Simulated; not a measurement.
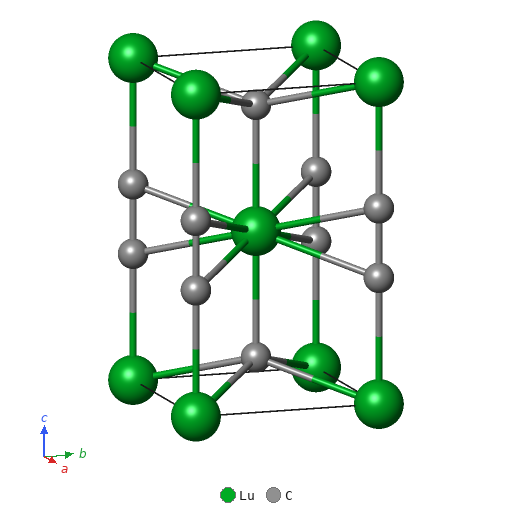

System: LuC₂, space group I4/mmm (No. 139). The picture shows the conventional cell.

Structure:
```
CELL_PARAMETERS angstrom
-1.78296 1.78296 3.02895
1.78296 -1.78296 3.02895
1.78296 1.78296 -3.02895
ATOMIC_POSITIONS crystal
Lu 0.00000 0.00000 0.00000
C 0.39206 0.39206 0.00000
C 0.60794 0.60794 0.00000
```

Calculation: all-electron LAPW DFT, no spin polarisation; energies at scaled volumes of the given cell, shape and fractions fixed, counted from the fit's minimum, third-order Birch-Murnaghan fit. Level: PBEsol.

```tsv
setting	value
k mesh	10×10×10
occupations	Fermi–Dirac
smearing width	0.05 eV
potentials	all electron LAPW, scalar relativistic
program settings	basis error eV/atom 0.001
```

Predict the energy and pressure against volume. The volume takes the values 12.07, 12.32, 12.58, 12.84, 13.10, 13.35, 13.61 Å³/atom.

A third-order Birch–Murnaghan fit gives V0 = 12.43 Å³/atom, B0 = 168 GPa and B′ = 3.9. The energy is 5.86 meV/atom at volume 12.07 Å³/atom and 50.37 meV/atom at 13.61 Å³/atom; the lowest computed point is at volume 12.32 Å³/atom (0.49 meV/atom). The pressure falls from 5.29 GPa at volume 12.07 Å³/atom to −12.74 GPa at 13.61 Å³/atom, and changes sign near 12.44 Å³/atom.

```json
{"volume (Å³/atom)": "12.07", "energy (meV/atom)": "5.86", "pressure (GPa)": "5.29"}
{"volume (Å³/atom)": "12.32", "energy (meV/atom)": "0.49", "pressure (GPa)": "1.48"}
{"volume (Å³/atom)": "12.58", "energy (meV/atom)": "0.93", "pressure (GPa)": "-1.96"}
{"volume (Å³/atom)": "12.84", "energy (meV/atom)": "6.62", "pressure (GPa)": "-5.08"}
{"volume (Å³/atom)": "13.10", "energy (meV/atom)": "17.05", "pressure (GPa)": "-7.89"}
{"volume (Å³/atom)": "13.35", "energy (meV/atom)": "31.77", "pressure (GPa)": "-10.44"}
{"volume (Å³/atom)": "13.61", "energy (meV/atom)": "50.37", "pressure (GPa)": "-12.74"}
```

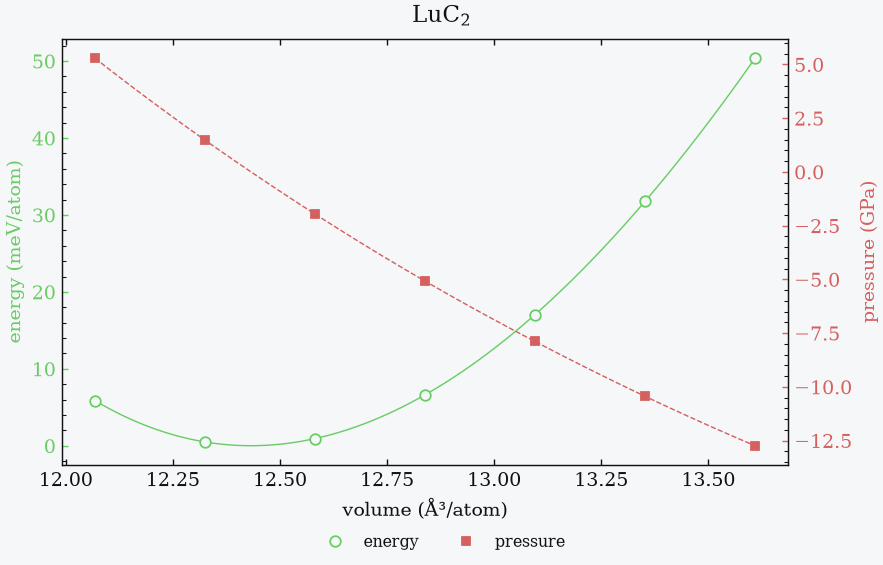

Limits of the calculation: shape and atomic fractions are frozen while scaling, which makes layered, chain and framework solids too stiff.

Cost: the PBEsol equation of state behind this (3 atoms in its input) took 4.6 min of wall time on 2 threads of Arm Neoverse V2. The host was shared, and the program was a development build.
